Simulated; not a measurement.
# Charge states of Re_W in Na₂WO₄

Re on a W site (Re_W) in Na₂WO₄ (Fd3̄m), in a supercell of 56 atoms, by PBEsol. Formation energies are given with chemical potentials of the pure elements. For W that is the W-rich limit. Other conditions shift all charge states alike, by an amount that depends on the compounds of Re too. Each straight piece belongs to one charge state, whose charge is the slope; dots mark the transition levels.

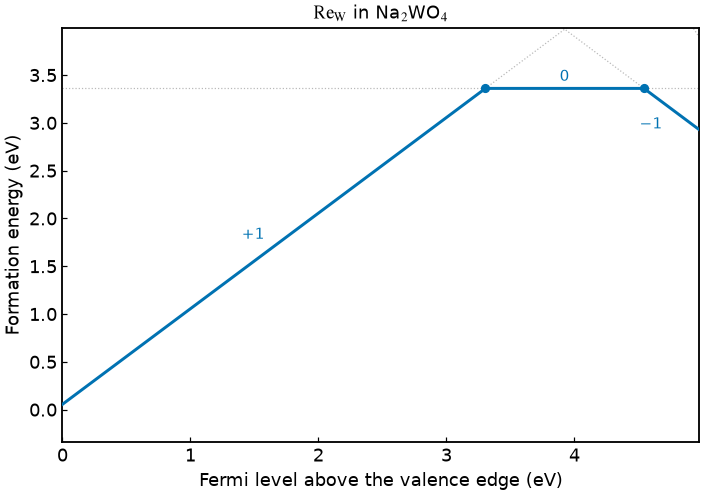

As the Fermi level rises through the gap, the lowest state goes +1 → 0 → −1. The transition levels are ε(+1/0) = 3.30 eV and ε(0/−1) = 4.54 eV above the valence edge.

Charge states from +1 to −2 were run. The corrections for finite cell size reach 1.12 eV. PBEsol gives a gap of 4.98 eV, probably less than the measured one, and it can misplace deep levels by an eV or more. Re is taken from the pure element. If one of its compounds is more stable under these conditions, the defect costs more, by the same amount in every charge state.

Values given without a source come from calculations.

Wall times in the study that this comes from, which may hold more runs than are used here, all on 4 threads of Arm Neoverse V2, shared host:

| run | level | formula | atoms | charge | k-mesh | cutoff | runs | wall time |
| --- | --- | --- | --- | --- | --- | --- | --- | --- |
| cell relaxation | PBEsol | Na2WO4 | 14 | 0 | 5×5×5 | 420 eV | 1 | 8.8 s |
| DFPT phonons | PBEsol | Na2WO4 | 14 | 0 | 5×5×5 | 420 eV | 1 | 2 min |
| relaxation of atoms | PBEsol, spin-polarised | Na16ReW7O32 | 56 | -2 to 0 | 1×1×1 | 420 eV | 4 | 36 s to 1.8 min each |
| relaxation of atoms | PBEsol | Na16ReW7O32 | 56 | -1 to +1 | 1×1×1 | 420 eV | 2 | 17 to 46 s each |
| relaxation of atoms | PBEsol | Na2WO4 | 56 | 0 | 1×1×1 | 420 eV | 1 | 10 s |
| SCF and fields at the nuclei, from a saved state | PBEsol, spin-polarised | Na16ReW7O32 | 56 | -2 to 0 | 1×1×1 | 420 eV | 4 | 13 to 14 s each |
| SCF, from a saved state | PBEsol | Na16ReW7O32 | 56 | -1 to +1 | 1×1×1 | 420 eV | 2 | 3.9 to 4.7 s each |
| SCF | PBEsol | Na2WO4 | 56 | 0 | 1×1×1 | 420 eV | 1 | 7.7 s |
| place-levels (post-processing) | PBEsol | Na16ReW7O32 | 56 | 0 | – | – | 1 | 0.42 s |

Each time is that of one step. Some steps read the files of earlier runs, which need not all be listed here.
